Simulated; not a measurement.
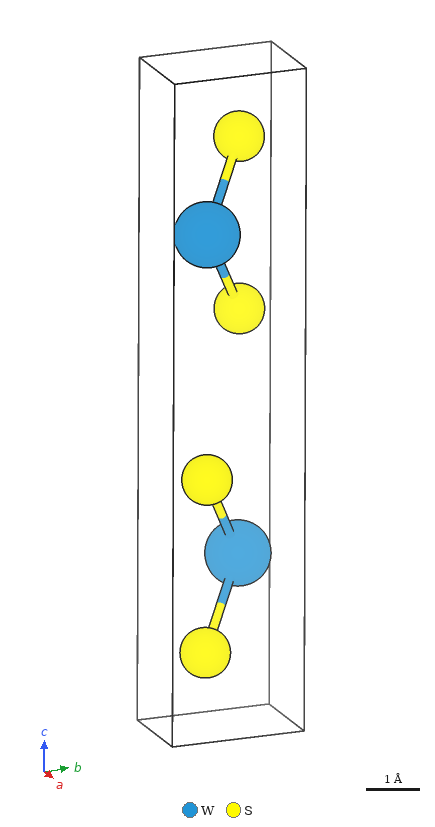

Ball-and-stick drawing of the structure, looking slightly off an axis. Lines trace the edges of the unit cell. Cell: a = 3.239 Å, b = 3.239 Å, c = 12.751 Å, α = 90.95°, β = 89.05°, γ = 117.75°.

This is WS₂. Strictly the space group is Cm (No. 8, within 0.01 Å). It is a distorted form of a primitive hexagonal structure, space group P6_3/mmc (No. 194) within 0.25 Å: 2H molybdenite (MoS₂) type. Cell content: 2 W, 4 S, that is 2 formula units. The neighbours of W are six S in a trigonal prismatic arrangement at about 2.4 to 2.6 Å. Each S atom is coordinated by three W in a trigonal pyramidal arrangement at about 2.4 to 2.6 Å. Not all metal-metal contacts are counted. The bonds build WS2 layers parallel to (001).

Origin of the cell: a structure as deposited in the Crystallography Open Database. The cell was then strained or its atoms displaced on purpose. The program was used for an electronic-structure calculation on it.

At this level of theory the cell isn't at rest (stretched, at -13 GPa and forces up to 2.4 eV/Å), so its distances can differ from those at equilibrium, the more so the softer the solid.

Timing: the PBE single point behind this (6 atoms in its input) took 35 s of wall time on one thread (processor not recorded). The program was a development build.
